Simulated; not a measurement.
## Single-point calculation, with input and output: GeW$_{2}$Si$_{4}$

System: GeW$_{2}$Si$_{4}$ (slab, 7 atoms in the cell).
Method: DFT, PBEsol, plane waves, PAW, no spin polarisation.

The structure derives from an entry of the Crystallography Open Database. Figures and captions count atoms from 1; the log counts them from 0 in places.

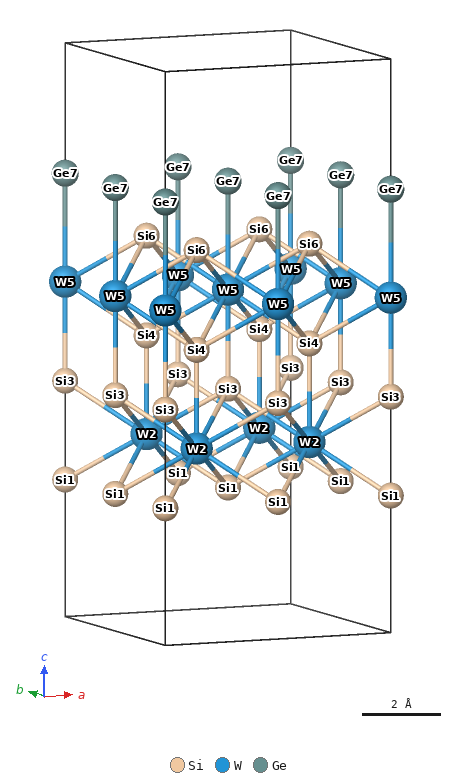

Figure 1. The input geometry (ball-and-stick view of the 2 × 2 repeat of the cell, with the vacuum cut short, seen slightly off an axis; atoms are numbered from 1 in the order of the input).

### The input
```yaml
crystal:
  lattice:
    - [3.2024995627, 0.0, 0.0]
    - [0.0, 3.2024995627, 0.0]
    - [0.0, 0.0, 25.4948902235]
  atoms:
    - { symbol: Si, position: [0.0, 0.0, 0.3334001412] }
    - { symbol: W, position: [0.5, 0.5, 0.3841362679] }
    - { symbol: Si, position: [0.0, 0.0, 0.4348723945] }
    - { symbol: Si, position: [0.5, 0.5, 0.4854499265] }
    - { symbol: W, position: [0.0, 0.0, 0.5366093811] }
    - { symbol: Si, position: [0.5, 0.5, 0.5878343229] }
    - { symbol: Ge, position: [0.0, 0.0, 0.6479265448] }
basis:
  ecutwfc: "300 eV"
kpoints:
  mp_grid: { grid: [9, 9, 1] }
hamiltonian:
  xc: pbesol
scf:
  occupations: { method: gaussian, width: 0.1 }
  mixing: { preconditioner: kerker_dos }
output:
  forces: true
  eigenvalues: true
efield:
  axis: 3
  dipole_correction: true
  ramp_width: 0.04
```

Machine: 1 thread of AMD EPYC (Zen 3), 32 GiB of memory available, shared host.

Launch command:
```bash
dft run input.yaml --threads 1 --pin off --max-ram 2560MiB --backend cpu --events-out ev --progress --plain --runs-dir out
```

### Output
```
Warning: basis.ecutwfc = 300 eV is below the records' recommended 420 eV, and the density's cutoff is lower with it unless basis.ecutrho_ratio is high enough to keep the records' density cutoff: compare with a run at a higher cutoff
Engine: dft, x86_64-unknown-linux-gnu
Pseudopotentials: kind: paw
Pseudopotential: Si, paw, valence charge 4, recommended cutoff 420 eV (normal), Si.paw
Pseudopotential: W, paw, valence charge 14, recommended cutoff 420 eV (normal), W.paw
Pseudopotential: Ge, paw, valence charge 14, recommended cutoff 420 eV (normal), Ge.paw
Functional definition: PBEsol
  exchange = pbesol_x
  correlation = pbesol_c
Crystal: 7 atoms, lattice volume = 261.476 Å³
Basis set: ecut = 300 eV, 3141 PW (Γ), exchange–correlation on 40×40×300 points (8 copies of the dense FFT grid, shifted against one another)
Bands: 36, of which v1, the nominal top of the filled ones, is band 29 counted from 1 (28 counted from 0)
Symmetry: 8 space group operations
Space group: P4mm (ITA 99), of the structure as read, at distance tolerance 6.4e-5 Å
k-points: 15 of 81
Non-local potential: Si, projectors of the file, l = 0: 2, l = 1: 2, l = 2: 2
Non-local potential: W, projectors of the file, l = 0: 3, l = 1: 2, l = 2: 2, l = 3: 1
Non-local potential: Ge, projectors of the file, l = 0: 2, l = 1: 2, l = 2: 3, l = 3: 1
PAW form: soft (Blöchl's): semilocal exchange-correlation on the pseudo side does not see the compensation charge
PAW frozen core: Si, regenerated for the run's functional, and the local potential with it (the file was generated under x = pbe(κ = 0.804, μ = 0.2195149727645171), c = pbe(β = 0.06672455060314922))
PAW frozen core: W, regenerated for the run's functional, and the local potential with it (the file was generated under x = pbe(κ = 0.804, μ = 0.2195149727645171), c = pbe(β = 0.06672455060314922))
PAW frozen core: Ge, regenerated for the run's functional, and the local potential with it (the file was generated under x = pbe(κ = 0.804, μ = 0.2195149727645171), c = pbe(β = 0.06672455060314922))
PAW one-centre angular grid: Si, 110 points (default); XC on 64 Gauss nodes
PAW one-centre angular grid: W, 590 points (default); XC on 64 Gauss nodes
PAW one-centre angular grid: Ge, 590 points (default); XC on 64 Gauss nodes
Initial density: superposition of atomic densities (neutral atoms: chi_scale 0, normalization atom), corrected by the library's trained network
Initial wavefunctions: pseudopotential atomic-orbital guess
Functional: x = pbesol(κ = 0.804, μ = 0.12345679012345678), c = pbesol(β = 0.046)
SCF iter   1: F=—  HF=-27251.984083 eV  |F-HF|=—  |Δ(HF+E_count)|=         —  Δρ=4.86e-3  dr2=6.82e-1  ethr=1.77e-3  p=0.010 e·Å  D=7.02e-3 V/Å  ΔV_dip=-0.18 eV  dr2_dipole=7.35e-2  V_vac-E_F(+/−)=4.96/5.14 eV  ⟨swp⟩=10.4  Hψ=3167  notcnv=0
efield: sawtooth ramp at fractional position 0.9707 (placed from the atoms, in the widest stretch of the axis that holds none; the zero of the levels goes with the place), width 0.0400; the density the first Hamiltonian is built on has a dipole p = 0.010 e·Å; the dipole correction subtracts the counter field D = 7.02e-3 V/Å, which shifts the + side's vacuum level by -0.18 eV against the − side's; the planar-averaged density in the ramp window peaks in size at 7.3e-5 e/Å³
SCF iter   2: F=—  HF=-27251.954018 eV  |F-HF|=—  |Δ(HF+E_count)|=   3.01e-2  Δρ=3.82e-3  dr2=1.94e-1  ethr=1.18e-3  p=0.010 e·Å  D=6.97e-3 V/Å  ΔV_dip=-0.18 eV  dr2_dipole=2.64e-2  V_vac-E_F(+/−)=4.92/5.10 eV  ⟨swp⟩=2.3  Hψ=711  notcnv=0  defer=23  κ⁻¹=1.0e0(r=1)
SCF iter   3: F=—  HF=-27251.945354 eV  |F-HF|=—  |Δ(HF+E_count)|=   8.66e-3  Δρ=1.52e-3  dr2=4.49e-2  ethr=3.34e-4  p=0.010 e·Å  D=6.95e-3 V/Å  ΔV_dip=-0.18 eV  dr2_dipole=1.23e-2  V_vac-E_F(+/−)=4.92/5.10 eV  ⟨swp⟩=1.9  Hψ=624  notcnv=0  defer=23  κ⁻¹=2.3e-2(r=2)
SCF iter   4: F=—  HF=-27251.945118 eV  |F-HF|=—  |Δ(HF+E_count)|=   2.36e-4  Δρ=9.00e-4  dr2=2.20e-2  ethr=7.74e-5  p=0.010 e·Å  D=6.91e-3 V/Å  ΔV_dip=-0.18 eV  dr2_dipole=5.06e-3  V_vac-E_F(+/−)=4.92/5.10 eV  ⟨swp⟩=1.1  Hψ=517  notcnv=0  defer=23  κ⁻¹=2.1e-3(r=3)
SCF iter   5: F=—  HF=-27251.944584 eV  |F-HF|=—  |Δ(HF+E_count)|=   5.34e-4  Δρ=3.66e-4  dr2=9.32e-3  ethr=3.80e-5  p=0.010 e·Å  D=6.84e-3 V/Å  ΔV_dip=-0.17 eV  dr2_dipole=2.90e-3  V_vac-E_F(+/−)=4.91/5.08 eV  ⟨swp⟩=1.1  Hψ=517  notcnv=0  defer=23  κ⁻¹=2.9e-4(r=4)
SCF iter   6: F=—  HF=-27251.944021 eV  |F-HF|=—  |Δ(HF+E_count)|=   5.63e-4  Δρ=2.63e-4  dr2=4.25e-3  ethr=1.61e-5  p=0.010 e·Å  D=6.63e-3 V/Å  ΔV_dip=-0.17 eV  dr2_dipole=1.85e-3  V_vac-E_F(+/−)=4.89/5.06 eV  ⟨swp⟩=1.2  Hψ=531  notcnv=0  defer=23  κ⁻¹=2.7e-5(r=5)
SCF iter   7: F=—  HF=-27251.943378 eV  |F-HF|=—  |Δ(HF+E_count)|=   6.43e-4  Δρ=2.55e-4  dr2=2.78e-3  ethr=7.33e-6  p=0.009 e·Å  D=6.01e-3 V/Å  ΔV_dip=-0.15 eV  dr2_dipole=9.77e-4  V_vac-E_F(+/−)=4.87/5.03 eV  ⟨swp⟩=1.5  Hψ=524  notcnv=0  defer=23  κ⁻¹=2.0e-5(r=6)
SCF iter   8: F=—  HF=-27251.943035 eV  |F-HF|=—  |Δ(HF+E_count)|=   3.43e-4  Δρ=1.39e-4  dr2=1.15e-3  ethr=4.79e-6  p=0.007 e·Å  D=5.01e-3 V/Å  ΔV_dip=-0.13 eV  dr2_dipole=1.92e-4  V_vac-E_F(+/−)=4.86/4.99 eV  ⟨swp⟩=1.3  Hψ=521  notcnv=0  defer=23  κ⁻¹=1.2e-5(r=7)
SCF iter   9: F=—  HF=-27251.942901 eV  |F-HF|=—  |Δ(HF+E_count)|=   1.33e-4  Δρ=1.79e-4  dr2=1.54e-3  ethr=1.98e-6  p=0.003 e·Å  D=2.16e-3 V/Å  ΔV_dip=-0.06 eV  dr2_dipole=2.89e-5  V_vac-E_F(+/−)=4.87/4.92 eV  ⟨swp⟩=2.2  Hψ=701  notcnv=0  defer=23  κ⁻¹=1.2e-6(r=8)
SCF iter  10: F=—  HF=-27251.943004 eV  |F-HF|=—  |Δ(HF+E_count)|=   1.02e-4  Δρ=3.82e-4  dr2=2.52e-3  ethr=1.98e-6  p=-0.001 e·Å  D=-8.31e-4 V/Å  ΔV_dip=0.02 eV  dr2_dipole=1.67e-4  V_vac-E_F(+/−)=4.89/4.87 eV  ⟨swp⟩=2.9  Hψ=917  notcnv=0  defer=23  κ⁻¹=1.4e-5(r=8)
SCF iter  11: F=—  HF=-27251.943010 eV  |F-HF|=—  |Δ(HF+E_count)|=   6.01e-6  Δρ=1.83e-4  dr2=1.87e-3  ethr=1.98e-6  p=-0.003 e·Å  D=-2.40e-3 V/Å  ΔV_dip=0.06 eV  dr2_dipole=2.84e-4  V_vac-E_F(+/−)=4.90/4.84 eV  ⟨swp⟩=2.2  Hψ=774  notcnv=0  defer=23  κ⁻¹=1.7e-4(r=8)
SCF iter  12: F=—  HF=-27251.943288 eV  |F-HF|=—  |Δ(HF+E_count)|=   2.78e-4  Δρ=1.11e-4  dr2=1.29e-3  ethr=1.98e-6  p=-0.002 e·Å  D=-1.40e-3 V/Å  ΔV_dip=0.04 eV  dr2_dipole=9.29e-5  V_vac-E_F(+/−)=4.90/4.87 eV  ⟨swp⟩=1.7  Hψ=537  notcnv=0  defer=23  κ⁻¹=3.8e-5(r=8)
SCF iter  13: F=—  HF=-27251.943418 eV  |F-HF|=—  |Δ(HF+E_count)|=   1.30e-4  Δρ=1.47e-4  dr2=1.56e-3  ethr=1.98e-6  p=-0.001 e·Å  D=-5.57e-4 V/Å  ΔV_dip=0.01 eV  dr2_dipole=7.99e-5  V_vac-E_F(+/−)=4.90/4.89 eV  ⟨swp⟩=1.1  Hψ=518  notcnv=0  defer=23  κ⁻¹=1.8e-4(r=8)
SCF iter  14: F=—  HF=-27251.943254 eV  |F-HF|=—  |Δ(HF+E_count)|=   1.64e-4  Δρ=2.03e-4  dr2=9.37e-4  ethr=1.98e-6  p=-0.009 e·Å  D=-6.24e-3 V/Å  ΔV_dip=0.16 eV  dr2_dipole=2.26e-4  V_vac-E_F(+/−)=4.92/4.76 eV  ⟨swp⟩=2.3  Hψ=674  notcnv=0  defer=23  κ⁻¹=2.2e-4(r=8)
SCF iter  15: F=—  HF=-27251.943394 eV  |F-HF|=—  |Δ(HF+E_count)|=   1.40e-4  Δρ=1.66e-4  dr2=6.28e-4  ethr=1.62e-6  p=-0.011 e·Å  D=-7.78e-3 V/Å  ΔV_dip=0.20 eV  dr2_dipole=1.73e-4  V_vac-E_F(+/−)=4.93/4.73 eV  ⟨swp⟩=1.5  Hψ=533  notcnv=0  defer=23  κ⁻¹=8.8e-4(r=8)
SCF iter  16: F=—  HF=-27251.943488 eV  |F-HF|=—  |Δ(HF+E_count)|=   9.38e-5  Δρ=8.84e-5  dr2=3.70e-4  ethr=1.08e-6  p=-0.014 e·Å  D=-9.59e-3 V/Å  ΔV_dip=0.24 eV  dr2_dipole=5.40e-7  V_vac-E_F(+/−)=4.93/4.69 eV  ⟨swp⟩=2.0  Hψ=663  notcnv=0  defer=23  κ⁻¹=2.4e-4(r=8)
SCF iter  17: F=—  HF=-27251.943469 eV  |F-HF|=—  |Δ(HF+E_count)|=   1.86e-5  Δρ=5.01e-5  dr2=2.07e-4  ethr=6.37e-7  p=-0.015 e·Å  D=-1.05e-2 V/Å  ΔV_dip=0.27 eV  dr2_dipole=2.14e-5  V_vac-E_F(+/−)=4.92/4.66 eV  ⟨swp⟩=1.4  Hψ=551  notcnv=0  defer=23  κ⁻¹=5.5e-4(r=8)
SCF iter  18: F=—  HF=-27251.943467 eV  |F-HF|=—  |Δ(HF+E_count)|=   2.53e-6  Δρ=5.03e-5  dr2=2.05e-4  ethr=3.56e-7  p=-0.015 e·Å  D=-1.00e-2 V/Å  ΔV_dip=0.26 eV  dr2_dipole=5.32e-7  V_vac-E_F(+/−)=4.90/4.64 eV  ⟨swp⟩=1.6  Hψ=579  notcnv=0  defer=23  κ⁻¹=5.4e-4(r=8)
SCF iter  19: F=—  HF=-27251.943415 eV  |F-HF|=—  |Δ(HF+E_count)|=   5.19e-5  Δρ=8.45e-5  dr2=1.19e-4  ethr=3.54e-7  p=-0.013 e·Å  D=-9.17e-3 V/Å  ΔV_dip=0.23 eV  dr2_dipole=1.66e-9  V_vac-E_F(+/−)=4.85/4.62 eV  ⟨swp⟩=2.1  Hψ=620  notcnv=0  defer=23  κ⁻¹=4.8e-4(r=8)
SCF iter  20: F=—  HF=-27251.943294 eV  |F-HF|=—  |Δ(HF+E_count)|=   1.21e-4  Δρ=4.25e-5  dr2=5.34e-5  ethr=2.06e-7  p=-0.010 e·Å  D=-6.76e-3 V/Å  ΔV_dip=0.17 eV  dr2_dipole=3.32e-6  V_vac-E_F(+/−)=4.81/4.63 eV  ⟨swp⟩=2.2  Hψ=649  notcnv=0  defer=23  κ⁻¹=1.9e-4(r=8)
SCF iter  21: F=—  HF=-27251.943575 eV  |F-HF|=—  |Δ(HF+E_count)|=   2.81e-4  Δρ=3.82e-5  dr2=8.33e-5  ethr=9.21e-8  p=-0.008 e·Å  D=-5.72e-3 V/Å  ΔV_dip=0.15 eV  dr2_dipole=3.70e-5  V_vac-E_F(+/−)=4.77/4.63 eV  ⟨swp⟩=2.7  Hψ=709  notcnv=0  defer=19  κ⁻¹=3.0e-4(r=8)
SCF iter  22: F=—  HF=-27251.943616 eV  |F-HF|=—  |Δ(HF+E_count)|=   4.12e-5  Δρ=2.56e-5  dr2=1.55e-5  ethr=9.21e-8  p=-0.008 e·Å  D=-5.76e-3 V/Å  ΔV_dip=0.15 eV  dr2_dipole=2.51e-6  V_vac-E_F(+/−)=4.77/4.63 eV  ⟨swp⟩=1.9  Hψ=570  notcnv=0  defer=19  κ⁻¹=1.3e-4(r=8)
SCF iter  23: F=—  HF=-27251.943685 eV  |F-HF|=—  |Δ(HF+E_count)|=   6.90e-5  Δρ=1.96e-5  dr2=1.03e-5  ethr=2.68e-8  p=-0.008 e·Å  D=-5.50e-3 V/Å  ΔV_dip=0.14 eV  dr2_dipole=4.99e-6  V_vac-E_F(+/−)=4.75/4.62 eV  ⟨swp⟩=2.3  Hψ=643  notcnv=0  defer=19  κ⁻¹=7.5e-4(r=8)
SCF iter  24: F=—  HF=-27251.943732 eV  |F-HF|=—  |Δ(HF+E_count)|=   4.73e-5  Δρ=1.16e-5  dr2=2.45e-6  ethr=1.77e-8  p=-0.009 e·Å  D=-5.93e-3 V/Å  ΔV_dip=0.15 eV  dr2_dipole=3.15e-8  V_vac-E_F(+/−)=4.75/4.60 eV  ⟨swp⟩=2.3  Hψ=631  notcnv=0  defer=19  κ⁻¹=9.9e-4(r=8)
SCF iter  25: F=—  HF=-27251.943756 eV  |F-HF|=—  |Δ(HF+E_count)|=   2.42e-5  Δρ=7.25e-6  dr2=1.19e-6  ethr=4.22e-9  p=-0.009 e·Å  D=-5.99e-3 V/Å  ΔV_dip=0.15 eV  dr2_dipole=1.73e-8  V_vac-E_F(+/−)=4.75/4.60 eV  ⟨swp⟩=2.2  Hψ=630  notcnv=0  defer=19  κ⁻¹=4.2e-4(r=8)
SCF iter  26: F=—  HF=-27251.943785 eV  |F-HF|=—  |Δ(HF+E_count)|=   2.90e-5  Δρ=5.57e-6  dr2=1.36e-6  ethr=2.05e-9  p=-0.009 e·Å  D=-6.09e-3 V/Å  ΔV_dip=0.16 eV  dr2_dipole=1.42e-7  V_vac-E_F(+/−)=4.75/4.59 eV  ⟨swp⟩=3.1  Hψ=790  notcnv=0  defer=19  κ⁻¹=4.6e-4(r=8)
SCF iter  27: F=—  HF=-27251.943793 eV  |F-HF|=—  |Δ(HF+E_count)|=   7.14e-6  Δρ=4.70e-6  dr2=2.15e-7  ethr=2.05e-9  p=-0.009 e·Å  D=-6.04e-3 V/Å  ΔV_dip=0.15 eV  dr2_dipole=8.87e-10  V_vac-E_F(+/−)=4.75/4.59 eV  ⟨swp⟩=1.9  Hψ=578  notcnv=0  defer=19  κ⁻¹=2.6e-4(r=8)
SCF iter  28: F=—  HF=-27251.943799 eV  |F-HF|=—  |Δ(HF+E_count)|=   6.22e-6  Δρ=2.62e-6  dr2=1.09e-7  ethr=3.71e-10  p=-0.009 e·Å  D=-6.00e-3 V/Å  ΔV_dip=0.15 eV  dr2_dipole=3.81e-8  V_vac-E_F(+/−)=4.75/4.59 eV  ⟨swp⟩=2.7  Hψ=868  notcnv=0  defer=19  κ⁻¹=1.7e-4(r=8)
SCF iter  29: F=-27251.943804 eV  HF=-27251.943802 eV  |F-HF|=2.13e-6  |Δ(HF+E_count)|=   2.97e-6  Δρ=1.18e-6  dr2=5.63e-8  ethr=1.72e-10  p=-0.009 e·Å  D=-5.96e-3 V/Å  ΔV_dip=0.15 eV  dr2_dipole=1.86e-8  V_vac-E_F(+/−)=4.75/4.59 eV  ⟨swp⟩=20.4  Hψ=2544  notcnv=0
WARN: efield: at this solve's end the planar-averaged density reaches -7.13e-5 e/Å³ inside the ramp window [0.9314, 0.0499] (bound 1e-5 e/Å³); by the running means of the window's planes the mean density over a ramp is at most 1.32e-5 e/Å³, which is held to the bound (the quickstart, § The vacuum guard, A window that rings); the window's nearer edge stands 7.23 Å from this solve's nearest atom along the axis. Its work functions, free energy, forces, stress, dipole, levels and responses can be off, and this figure does not tell by how much. A short vacuum, a low `basis.ecutwfc` or `basis.ecutrho_ratio` and negative occupations (`scf.occupations.method`) can put density there. See the manual's quickstart, § The vacuum guard
SCF 1 converged in 29 iterations: F = -27251.943804 eV  dr2 = 5.63e-8
  greatest PAW one-centre occupation: 1.000 electrons in one spin orbital (limit 2), on the W atom at site 1 (counted from 0), in its partial waves of l = 0
```

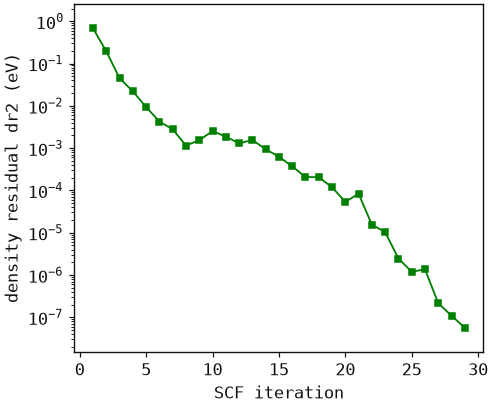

Figure 2. Convergence of the self-consistent field: density residual dr2 against the SCF iteration. The residual falls almost steadily, with no more than small rises.

```
SCF converged after 29 iterations
Stability not checked: this state was not tested for a lower state beside it, because the mixer in use, unlike msr1, does not test its closes by its own steps (another_mixer; see scf.mixing.algorithm and scf.lower_state_search)
Free energy (F): -27251.943804 eV
Harris-Foulkes:  -27251.943802 eV  (|F-HF|=2.13e-6)
Internal energy: -27251.929760 eV  (E = F + TS)
E sigma→0 (E₀):  -27251.936782 eV
Entropy (-TS):   -0.014044 eV (-2.006 meV/atom)
Fermi energy:    2.969538 eV
Dipole field:    D = -0.005797 V/Å  (p = -0.008376 e·Å, saw-weighted, corrected)
Work function:   Φ+ = 4.7450 eV   Φ− = 4.5972 eV
Levels:          The Fermi level and band energies are counted from a zero that moves with the ramp; work functions are not
Vacuum region:   at the solve's end the planar-averaged density reaches -7.13e-5 e/Å³ inside the ramp window [0.9314, 0.0499] (bound 1e-5 e/Å³); by the running means of the window's planes the mean density over a ramp is at most 1.32e-5 e/Å³, which is held to the bound (the quickstart, § The vacuum guard, A window that rings)
--- Per-component energies (eV) ---
  E_band       = -969.495186
  E_kinetic    = 1186.028925
  E_local      = -53089.365028  (includes V_loc(G=0)·N_el)
  E_nonlocal   = 528.783942
  E_hartree    = 25859.670693
  E_xc         = -829.618112
  E_vxc        = -736.354455  (∫ρ·V_xc dr)
  E_paw        = -20846.436156  (= ΣΔE_a)
  E_vpaw       = -578.095272  (= ΣTr[D̂ρ^β])
  E_aug_tail   = -0.008264  (compensation charges beyond the density's cutoff)
  E_efield     = 0.000024  (sawtooth field / dipole correction)
  E_vefield    = 0.128498  (∫n·V_field dr)
  E_ewald      = 19937.526451
  E_core_change = 1.487763  (= ΣΔE_core)
  E_smearing   = -0.014044  (= −TS)
  E_closure    = 0.000000  (closes the sum)
  Σ components = -27251.943804   (vs F -27251.943804, Δ=0.00e0)
--- Forces (eV/Å), atoms counted from 1 ---
  atom   1  Si    -0.00000000     0.00000000     0.31936934
  atom   2  W      0.00000000     0.00000000    -0.06776682
  atom   3  Si    -0.00000000     0.00000000    -0.28507559
  atom   4  Si     0.00000000     0.00000000     0.00306429
  atom   5  W     -0.00000000     0.00000000     0.00487532
  atom   6  Si     0.00000000     0.00000000     0.00801494
  atom   7  Ge    -0.00000000     0.00000000     0.01744728
  max |Σ_I F_I| component: 7.12e-5 eV/Å
--- Band table (eV; the first three rows and the last of 15) ---
  k-point 0: bands = ["-70.6319", "-70.5236", "-34.9164", "-34.8715", "-34.8715", "-34.7948", "-34.7767", "-34.7767", "-21.5701", "-21.5195", "-21.4891", "-21.4813", "-21.4813", "-10.3933", "-9.1252", "-7.5592", "-5.6072", "-2.9235", "-1.3661", "-0.4981", "-0.2106", "0.8225", "0.8225", "0.8947", "2.1867", "2.1867", "3.5828", "3.6716", "3.6716", "3.9209", "4.0500", "4.4629", "5.4127", "5.4127", "6.0828", "6.9190"]
  k-point 1: bands = ["-70.6309", "-70.5226", "-34.9130", "-34.8982", "-34.8688", "-34.8034", "-34.7914", "-34.7740", "-21.5659", "-21.5201", "-21.4852", "-21.4835", "-21.4815", "-10.1962", "-8.9387", "-7.3774", "-5.4564", "-2.8855", "-1.3239", "-0.7852", "-0.2464", "0.4100", "0.7286", "0.9220", "1.7382", "2.2309", "2.8558", "3.0785", "3.1447", "3.8922", "4.3638", "4.7769", "5.0416", "5.8072", "6.1522", "7.0510"]
  k-point 2: bands = ["-70.6286", "-70.5203", "-34.9658", "-34.9057", "-34.8709", "-34.8629", "-34.7841", "-34.7681", "-21.5567", "-21.5257", "-21.4902", "-21.4813", "-21.4808", "-9.6204", "-8.3974", "-6.8507", "-5.0557", "-3.1064", "-1.9306", "-1.2802", "-0.6929", "0.0373", "0.6666", "1.0872", "1.1090", "1.8616", "2.0381", "2.2719", "2.7121", "3.5513", "4.5693", "4.9151", "5.3790", "5.5647", "6.8399", "6.9394"]
  k-point 14: bands = ["-70.6166", "-70.5083", "-35.0591", "-35.0582", "-34.9643", "-34.9635", "-34.8685", "-34.7467", "-21.5552", "-21.4978", "-21.4968", "-21.4906", "-21.4585", "-6.2019", "-6.0416", "-4.0627", "-3.8590", "-3.4157", "-2.4639", "-1.9241", "-1.7142", "-1.4811", "-0.8719", "-0.6856", "0.3054", "0.7607", "0.9289", "1.2988", "2.4432", "2.7560", "3.2570", "3.8447", "5.7576", "5.9125", "6.2598", "6.3060"]
```

### Key numbers

```json
{"quantity": "outcome", "value": "converged"}
{"quantity": "electrons treated", "value": "58"}
{"quantity": "free energy", "value": "−27251.9438 eV"}
{"quantity": "Fermi energy", "value": "2.970 eV"}
{"quantity": "gap on the k-point mesh", "value": "none (metallic)"}
{"quantity": "largest force (length of the vector)", "value": "0.319 eV/Å"}
{"quantity": "wall time", "value": "28 s"}
{"quantity": "peak memory", "value": "0.41 GiB"}
```

Settings chosen away from the usual ones: basis.ecutwfc set to 300 eV (from 420); scf.mixing.preconditioner set to kerker_dos. These settings are looser than, or depart from, a standard set-up, so the numbers are not reference values for this system. The program warns: the cutoff is below the recommended one; the density in the vacuum is higher than it should be, so vacuum levels may be off. Spin–orbit coupling is left out, which matters for W.
